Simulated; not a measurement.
Geometry relaxation, with input and output: Cu

The run: geometry relaxation of Cu (P6₃/mmc, 8 atoms in the cell). Method and program: DFT PBEsol, scalar-relativistic, plane waves, PAW, no spin polarisation.

The structure derives from a Materials Project entry. It belongs to a series of runs on one base structure; here: 0 of 8 Cu sites taken by Tl, cell and atoms relaxed. Figures and captions count atoms from 1; the log counts them from 0 in places.

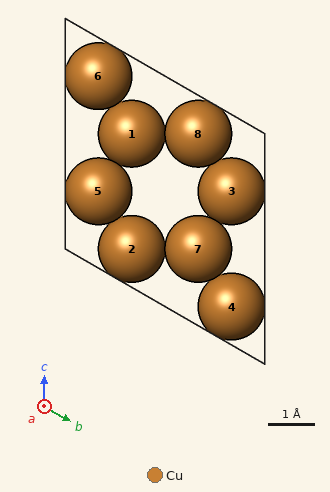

**Figure 1.** The structure as given in the input (spheres-only view of the cell of the calculation, along the a axis; atoms are numbered from 1 in the order of the input).

### Input file
```yaml
crystal:
  lattice:
    - [0.0, 0.0, 4.1165232699]
    - [2.520591027, 4.3657917238, 0.0]
    - [-5.041182054, 0.0, 0.0]
  atoms:
    - { symbol: Cu, position: [0.25, 0.3333333333, 0.6666666667] }
    - { symbol: Cu, position: [0.25, 0.3333333333, 0.1666666667] }
    - { symbol: Cu, position: [0.25, 0.8333333333, 0.6666666667] }
    - { symbol: Cu, position: [0.25, 0.8333333333, 0.1666666667] }
    - { symbol: Cu, position: [0.75, 0.1666666667, 0.3333333333] }
    - { symbol: Cu, position: [0.75, 0.1666666667, 0.8333333333] }
    - { symbol: Cu, position: [0.75, 0.6666666667, 0.3333333333] }
    - { symbol: Cu, position: [0.75, 0.6666666667, 0.8333333333] }
basis:
  ecutwfc: 420
kpoints:
  mp_grid: { grid: [8, 6, 6] }
hamiltonian:
  xc: pbesol
scf:
  occupations: { method: gaussian, width: 0.1 }
output:
  forces: true
  stress: true
  eigenvalues: true
relax:
  adjacent_minimum: "off"
  f_tol: 0.015
  max_steps: 60
  cell: { stress_tol: 0.15 }
```

Launch command:
```bash
dft run input.yaml --threads 1 --pin off --max-ram 2560MiB --backend cpu --events-out ev --progress --plain --runs-dir out
```

### What the program printed
```
Engine: dft, aarch64-unknown-linux-gnu
Pseudopotentials: kind: paw
Pseudopotential: Cu, paw, valence charge 19, recommended cutoff 420 eV (normal), Cu.paw
Functional definition: PBEsol
  exchange = pbesol_x
  correlation = pbesol_c
Crystal: 8 atoms, lattice volume = 90.600 Å³
Basis set: ecut = 420 eV, 1771 PW (Γ), exchange–correlation on 60×72×72 points (8 copies of the dense FFT grid, shifted against one another)
Bands: 92, of which v1, the nominal top of the filled ones, is band 76 counted from 1 (75 counted from 0)
Symmetry: 96 space group operations
Space group: P63/mmc (ITA 194), of the structure as read, at distance tolerance 4.5e-5 Å
k-points: 35 of 288
Non-local potential: Cu, projectors of the file, l = 0: 3, l = 1: 2, l = 2: 3, l = 3: 1
PAW form: soft (Blöchl's): semilocal exchange-correlation on the pseudo side does not see the compensation charge
PAW frozen core: Cu, regenerated for the run's functional, and the local potential with it (the file was generated under x = pbe(κ = 0.804, μ = 0.2195149727645171), c = pbe(β = 0.06672455060314922))
PAW one-centre angular grid: Cu, 590 points (default); XC on 64 Gauss nodes
Initial density: superposition of atomic densities (neutral atoms: chi_scale 0, normalization atom), corrected by the library's trained network
Initial wavefunctions: pseudopotential atomic-orbital guess
Functional: x = pbesol(κ = 0.804, μ = 0.12345679012345678), c = pbesol(β = 0.046)
SCF iter   1: F=—  HF=-52710.125256 eV  |F-HF|=—  |Δ(HF+E_count)|=         —  Δρ=2.20e-2  dr2=2.27e-1  ethr=1.77e-3  ⟨swp⟩=4.9  Hψ=10001  notcnv=0  defer=142
preconditioner: auto → Kerker (q_TF=auto, 2.974 Å⁻¹)  [metal: Δε(μ)=0.006 eV  Ē_g=10.631 eV  σ=0.100 eV  W_gap=0.03  n_scr=44 (ndim 8)  ℏωp=36.6 eV  f_vac=0.000  D(μ)=4.56/eV (n_scr^D=44)]
SCF iter   2: F=—  HF=-52710.076485 eV  |F-HF|=—  |Δ(HF+E_count)|=   4.88e-2  Δρ=2.69e-3  dr2=4.06e-3  ethr=1.50e-4  ⟨swp⟩=2.0  Hψ=5254  notcnv=0  defer=332
SCF iter   3: F=—  HF=-52710.074445 eV  |F-HF|=—  |Δ(HF+E_count)|=   2.04e-3  Δρ=2.51e-3  dr2=3.68e-3  ethr=2.67e-6  ⟨swp⟩=2.5  Hψ=5347  notcnv=0  defer=332
SCF iter   4: F=—  HF=-52710.073123 eV  |F-HF|=—  |Δ(HF+E_count)|=   1.32e-3  Δρ=2.56e-4  dr2=1.96e-5  ethr=2.42e-6  ⟨swp⟩=2.2  Hψ=3938  notcnv=0  defer=332
SCF iter   5: F=—  HF=-52710.073222 eV  |F-HF|=—  |Δ(HF+E_count)|=   9.92e-5  Δρ=6.14e-5  dr2=2.17e-6  ethr=1.29e-8  ⟨swp⟩=2.0  Hψ=5552  notcnv=0  defer=332
SCF iter   6: F=-52710.073213 eV  HF=-52710.073213 eV  |F-HF|=3.27e-8  |Δ(HF+E_count)|=   9.30e-6  Δρ=1.24e-5  dr2=9.43e-8  ethr=6.58e-11  ⟨swp⟩=7.3  Hψ=16052  notcnv=0
SCF 1 converged in 6 iterations: F = -52710.073213 eV  dr2 = 9.43e-8
  greatest PAW one-centre occupation: 1.000 electrons in one spin orbital (limit 2), on the Cu atom at site 7 (counted from 0), in its partial waves of l = 0
relax step   1: F+E_penalty+E_count = -52710.07321286 eV  Δ(F+E_penalty+E_count) = +0.000e0 eV  max|allowed force component| = 4.185e-17 eV/Å  Δτ_max = 0.0000 Å  P = +0.086 GPa  Ω = 90.600 Å³  (6 SCF iters, dr2 threshold 1.00e-7 eV, accepted)
Initial density: handed on by an earlier stage of this run
Initial wavefunctions: pseudopotential atomic-orbital guess (no wavefunctions were taken with the density)
iter 1 solved again at ethr=8.47e-10 eV; its pass at ethr=3.10e-3 eV (dr2=1.29e-6 eV) is discarded
SCF iter   1: F=—  HF=-52710.073222 eV  |F-HF|=—  |Δ(HF+E_count)|=         —  Δρ=1.24e-5  dr2=9.38e-8  ethr=8.47e-10  ⟨swp⟩=4.0  Hψ=21283  notcnv=0
preconditioner: auto → Kerker (q_TF=auto, 2.974 Å⁻¹)  [metal: Δε(μ)=0.030 eV  Ē_g=10.752 eV  σ=0.100 eV  W_gap=0.17  n_scr=44 (ndim 8)  ℏωp=36.6 eV  f_vac=0.000  D(μ)=4.34/eV (n_scr^D=44)]
SCF iter   2: F=—  HF=-52710.073213 eV  |F-HF|=—  |Δ(HF+E_count)|=   9.23e-6  Δρ=1.02e-5  dr2=6.99e-8  ethr=6.17e-11  ⟨swp⟩=2.7  Hψ=5206  notcnv=0
SCF iter   3: F=—  HF=-52710.073213 eV  |F-HF|=—  |Δ(HF+E_count)|=   9.18e-9  Δρ=4.05e-6  dr2=8.72e-9  ethr=4.60e-11  ⟨swp⟩=1.4  Hψ=3558  notcnv=0
SCF iter   4: F=—  HF=-52710.073213 eV  |F-HF|=—  |Δ(HF+E_count)|=   2.86e-9  Δρ=9.25e-7  dr2=4.18e-10  ethr=5.73e-12  ⟨swp⟩=2.0  Hψ=4722  notcnv=0
iter 5 did not close the SCF: its close was put off for the readings that it lacked (scf_convergence_deferred on its scf_iter line)
SCF iter   5: F=-52710.073213 eV  HF=-52710.073213 eV  |F-HF|=3.64e-11  |Δ(HF+E_count)|=  5.82e-11  Δρ=3.13e-7  dr2=6.86e-11  ethr=1.00e-12  ⟨swp⟩=1.0  Hψ=3220  notcnv=0
SCF iter   6: F=-52710.073213 eV  HF=-52710.073213 eV  |F-HF|=7.28e-12  |Δ(HF+E_count)|=  1.46e-11  Δρ=9.60e-8  dr2=6.69e-12  ethr=1.00e-12  ⟨swp⟩=2.3  Hψ=9111  notcnv=0
SCF 2 converged in 6 iterations: F = -52710.073213 eV  dr2 = 6.69e-12
relax step   2: F+E_penalty+E_count = -52710.07321287 eV  Δ(F+E_penalty+E_count) = -1.418e-8 eV  max|allowed force component| = 3.585e-17 eV/Å  Δτ_max = 0.0000 Å  P = +0.086 GPa  Ω = 90.600 Å³  stress off target by 1.37e-1 GPa  SCF on the basis re-selected at this cell (its energy is not comparable with the rows above)  (6 SCF iters)
```

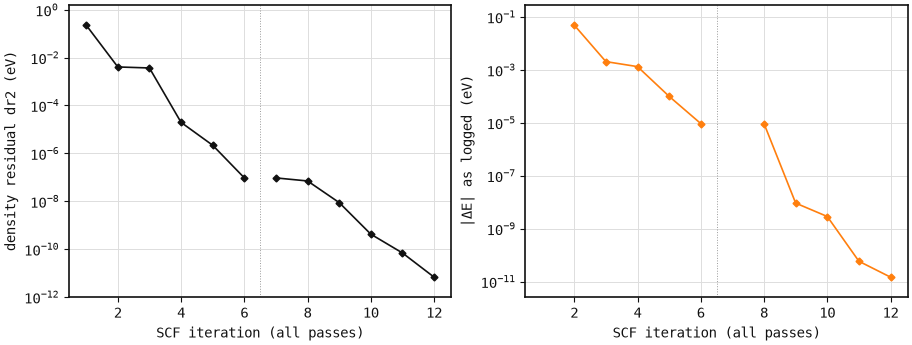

**Figure 2.** Convergence of the self-consistent field: density residual dr2 and size of the energy change against the SCF iteration. The dotted lines part the SCF passes of the relaxation: geometry steps, rejected trials and re-solves on a re-selected basis. The passes take 6 and 6 iterations.

```
basis re-selected at this cell: Δ(F+E_penalty+E_count) = -1.418e-8 eV, ΔP = +0.000 GPa vs the last step (what re-selecting the basis moved, of the pressure what is left beyond the Pulay correction that the steps carried, after the strain that the cell walked since its last selection, with what the two solves' SCF thresholds leave and, on support functions, any second-order correction that the steps lacked; it is no measure of the basis error at this ecutwfc). This SCF's stress stands 1.37e-1 GPa from its target on what of the cell is left free (relax.cell.stress_tol is 1.50e-1 GPa) and its largest allowed force component is 3.59e-17 eV/Å (relax.f_tol is 1.50e-2 eV/Å): within both
SCF converged after 6 iterations
Free energy (F): -52710.073213 eV
Harris-Foulkes:  -52710.073213 eV  (|F-HF|=7.28e-12)
Internal energy: -52710.051537 eV  (E = F + TS)
E sigma→0 (E₀):  -52710.062375 eV
Entropy (-TS):   -0.021676 eV (-2.710 meV/atom)
Fermi energy:    17.400002 eV
--- Per-component energies (eV) ---
  E_band       = -2766.925418
  E_kinetic    = 2405.091650
  E_local      = -31777.284304  (includes V_loc(G=0)·N_el)
  E_nonlocal   = 3128.644031
  E_hartree    = 13995.598426
  E_xc         = -715.159392
  E_vxc        = -927.046176  (∫ρ·V_xc dr)
  E_paw        = -13006.457799  (= ΣΔE_a)
  E_vpaw       = -3587.529254  (= ΣTr[D̂ρ^β])
  E_aug_tail   = 0.001998  (compensation charges beyond the density's cutoff)
  E_ewald      = -26742.135764
  E_core_change = 1.649618  (= ΣΔE_core)
  E_smearing   = -0.021676  (= −TS)
  E_closure    = 0.000000  (closes the sum)
  Σ components = -52710.073213   (vs F -52710.073213, Δ=0.00e0)
--- Forces (eV/Å), atoms counted from 1 ---
  atom   1  Cu     0.00000000    -0.00000000     0.00000000
  atom   2  Cu    -0.00000000    -0.00000000    -0.00000000
  atom   3  Cu    -0.00000000    -0.00000000     0.00000000
  atom   4  Cu     0.00000000    -0.00000000    -0.00000000
  atom   5  Cu     0.00000000     0.00000000    -0.00000000
  atom   6  Cu    -0.00000000     0.00000000    -0.00000000
  atom   7  Cu    -0.00000000     0.00000000    -0.00000000
  atom   8  Cu     0.00000000    -0.00000000     0.00000000
  max |Σ_I F_I| component: 2.08e-17 eV/Å
--- Stress (GPa, compression-positive) ---
        0.137284       0.000000      -0.000000
        0.000000       0.137284       0.000000
        0.000000      -0.000000      -0.017491
  P = ⅓ Tr σ = 0.0857 GPa (0.857 kbar)
--- Band table (eV; the first three rows and the last of 35) ---
  k-point 0: bands = ["-94.8499", "-94.8329", "-94.8329", "-94.8329", "-94.8329", "-94.8273", "-94.8273", "-94.8273", "-52.4288", "-52.4181", "-52.4181", "-52.4181", "-52.3996", "-52.3996", "-52.3996", "-52.3739", "-52.3739", "-52.3739", "-52.3509", "-52.3509", "-52.3509", "-52.3319", "-52.3319", "-52.3319", "-52.3211", "-52.3211", "-52.3211", "-52.3211", "-52.3211", "-52.3019", "-52.3019", "-52.3006", "7.7310", "12.1517", "12.4314", "12.4314", "12.4314", "12.7016", "12.7016", "12.7016", "12.9533", "12.9533", "12.9533", "14.3048", "14.3048", "14.3048", "14.3456", "14.3456", "14.3456", "14.3631", "14.4301", "14.4301", "14.4446", "14.4446", "14.4446", "14.6562", "14.6562", "14.6854", "14.6854", "14.6854", "14.9657", "14.9657", "15.7742", "15.7742", "15.8757", "15.8757", "15.8757", "15.9252", "15.9252", "15.9252", "15.9816", "15.9816", "15.9816", "16.2929", "17.4968", "17.4968", "17.4968", "19.1299", "19.1299", "19.1299", "21.4531", "25.3965", "25.3965", "25.3965", "25.7960", "25.7960", "25.7960", "28.4184", "28.4184", "28.4184", "28.8312", "28.8312"]
  k-point 1: bands = ["-94.8488", "-94.8343", "-94.8329", "-94.8329", "-94.8324", "-94.8274", "-94.8273", "-94.8273", "-52.4261", "-52.4146", "-52.4146", "-52.4116", "-52.3963", "-52.3963", "-52.3932", "-52.3799", "-52.3740", "-52.3740", "-52.3539", "-52.3539", "-52.3490", "-52.3319", "-52.3319", "-52.3276", "-52.3275", "-52.3251", "-52.3251", "-52.3232", "-52.3198", "-52.3086", "-52.3031", "-52.3018", "7.9627", "12.0401", "12.2879", "12.4326", "12.4326", "12.8108", "12.8157", "12.8157", "12.9958", "12.9958", "13.0257", "14.1151", "14.1189", "14.1189", "14.2352", "14.3142", "14.3142", "14.3807", "14.4467", "14.4467", "14.4832", "14.5180", "14.5320", "14.6173", "14.6293", "14.6865", "14.6865", "14.7341", "14.8295", "14.9131", "15.1211", "15.7761", "15.7948", "15.8325", "15.8325", "15.8712", "15.8900", "15.8900", "15.8946", "15.8946", "15.9210", "16.4521", "17.2604", "17.3067", "17.3067", "19.9039", "19.9039", "20.8896", "21.5106", "24.0880", "24.8713", "25.1805", "25.1805", "25.6262", "25.6262", "28.9628", "28.9628", "29.0266", "29.0266", "29.7260"]
  k-point 2: bands = ["-94.8460", "-94.8378", "-94.8329", "-94.8329", "-94.8310", "-94.8280", "-94.8273", "-94.8273", "-52.4182", "-52.4054", "-52.4054", "-52.3936", "-52.3927", "-52.3899", "-52.3899", "-52.3756", "-52.3741", "-52.3741", "-52.3596", "-52.3596", "-52.3451", "-52.3437", "-52.3350", "-52.3350", "-52.3318", "-52.3318", "-52.3288", "-52.3268", "-52.3191", "-52.3161", "-52.3065", "-52.3053", "8.6411", "10.9805", "12.4752", "12.4752", "12.6329", "12.9593", "13.0684", "13.0684", "13.0918", "13.0918", "13.2483", "13.7351", "13.7351", "13.9176", "14.0333", "14.1949", "14.2184", "14.2184", "14.4654", "14.4722", "14.4749", "14.4749", "14.4798", "14.5890", "14.6872", "14.6872", "14.7590", "14.7653", "14.7824", "14.8899", "14.9517", "15.4983", "15.5248", "15.5248", "15.5901", "15.5965", "15.8316", "15.8316", "15.8386", "15.8763", "15.8763", "15.9068", "17.2077", "17.2077", "18.6673", "21.5601", "21.5601", "21.7083", "22.1348", "22.5196", "24.8635", "24.8635", "25.0161", "25.2809", "25.2809", "26.6344", "26.6344", "30.4869", "30.4869", "31.0504"]
  k-point 34: bands = ["-94.8343", "-94.8343", "-94.8343", "-94.8343", "-94.8343", "-94.8343", "-94.8287", "-94.8287", "-52.4047", "-52.4047", "-52.3897", "-52.3897", "-52.3897", "-52.3897", "-52.3897", "-52.3897", "-52.3799", "-52.3799", "-52.3404", "-52.3404", "-52.3404", "-52.3404", "-52.3404", "-52.3404", "-52.3270", "-52.3270", "-52.3266", "-52.3266", "-52.3266", "-52.3266", "-52.3266", "-52.3266", "11.9219", "11.9219", "11.9219", "11.9219", "11.9219", "11.9219", "13.4073", "13.4073", "13.5108", "13.5108", "13.7518", "13.7518", "13.7518", "13.7518", "13.7518", "13.7518", "14.0703", "14.0703", "14.1323", "14.1323", "14.1323", "14.1323", "14.1323", "14.1323", "14.9331", "14.9331", "14.9331", "14.9331", "14.9331", "14.9331", "14.9601", "14.9601", "15.7258", "15.7258", "15.7258", "15.7258", "15.7258", "15.7258", "15.8023", "15.8023", "16.2348", "16.2348", "16.2348", "16.2348", "16.2348", "16.2348", "21.6090", "21.6090", "23.1519", "23.1519", "24.6417", "24.6417", "30.4307", "30.4307", "30.4307", "30.4307", "30.4307", "30.4307", "30.8782", "30.8782"]
--- Relaxed structure (1 steps of the walk, 1 accepted, 1 SCFs on fresh bases) ---
  F+E_penalty+E_count = -52710.07321287 eV   max|allowed force component| = 3.585e-17 eV/Å   (the final SCF, on the basis selected at the relaxed cell)
  cell:  # Å, volume = 90.5995 Å³
    - [0.0, 0.0, 4.1165232699]
    - [2.520591026980885, 4.365791723833108, 0.0]
    - [-5.04118205396177, 0.0, 0.0]
  atoms:
    - { symbol: Cu, position: [0.25, 0.33333333333333337, 0.6666666666666667] }
    - { symbol: Cu, position: [0.25, 0.33333333333333337, 0.16666666666666666] }
    - { symbol: Cu, position: [0.25, 0.8333333333333334, 0.6666666666666666] }
    - { symbol: Cu, position: [0.25, 0.8333333333333334, 0.16666666666666663] }
    - { symbol: Cu, position: [0.75, 0.16666666666666666, 0.33333333333333337] }
    - { symbol: Cu, position: [0.75, 0.16666666666666666, 0.8333333333333335] }
    - { symbol: Cu, position: [0.75, 0.6666666666666666, 0.33333333333333337] }
    - { symbol: Cu, position: [0.75, 0.6666666666666666, 0.8333333333333335] }
```

### Trajectory as extended XYZ (Å, eV, eV/Å), 2 frames, from step=1 to step=2
```
8
Lattice="0.0000 0.0000 4.1165 2.5206 4.3658 0.0000 -5.0412 0.0000 0.0000" Properties=species:S:1:pos:R:3:forces:R:3 step=1 energy=-52710.07321 pressure_GPa=0.09
Cu   -2.5206    1.4553    1.0291    0.0000   0.0000   0.0000
Cu    0.0000    1.4553    1.0291    0.0000   0.0000   0.0000
Cu   -1.2603    3.6382    1.0291    0.0000   0.0000   0.0000
Cu    1.2603    3.6382    1.0291    0.0000   0.0000   0.0000
Cu   -1.2603    0.7276    3.0874    0.0000   0.0000   0.0000
Cu   -3.7809    0.7276    3.0874    0.0000   0.0000   0.0000
Cu    0.0000    2.9105    3.0874    0.0000   0.0000   0.0000
Cu   -2.5206    2.9105    3.0874    0.0000   0.0000   0.0000
8
Lattice="0.0000 0.0000 4.1165 2.5206 4.3658 0.0000 -5.0412 0.0000 0.0000" Properties=species:S:1:pos:R:3:forces:R:3 step=2 energy=-52710.07321 pressure_GPa=0.09
Cu   -2.5206    1.4553    1.0291    0.0000   0.0000   0.0000
Cu    0.0000    1.4553    1.0291    0.0000   0.0000   0.0000
Cu   -1.2603    3.6382    1.0291    0.0000   0.0000   0.0000
Cu    1.2603    3.6382    1.0291    0.0000   0.0000   0.0000
Cu   -1.2603    0.7276    3.0874    0.0000   0.0000   0.0000
Cu   -3.7809    0.7276    3.0874    0.0000   0.0000   0.0000
Cu    0.0000    2.9105    3.0874    0.0000   0.0000   0.0000
Cu   -2.5206    2.9105    3.0874    0.0000   0.0000   0.0000
```

### Key numbers

```json
{"quantity": "outcome", "value": "converged"}
{"quantity": "space group (tolerance 0.01 Å)", "value": "P6₃/mmc (194)"}
{"quantity": "electrons treated", "value": "152"}
{"quantity": "free energy", "value": "−52710.0732 eV"}
{"quantity": "Fermi energy", "value": "17.400 eV"}
{"quantity": "gap on the k-point mesh", "value": "none (metallic)"}
{"quantity": "pressure", "value": "0.09 GPa"}
{"quantity": "final volume", "value": "90.60 Å³"}
{"quantity": "largest force (length of the vector) at the end", "value": "under 0.001 eV/Å"}
{"quantity": "final cell", "value": "a = 4.117 Å, b = 5.041 Å, c = 5.041 Å, α = 120.00°, β = 90.00°, γ = 90.00°"}
{"quantity": "hardware", "value": "1 thread of Arm Neoverse V2, 24 GiB of memory available, shared host"}
{"quantity": "wall time", "value": "41 s"}
{"quantity": "peak memory", "value": "0.5 GiB"}
```
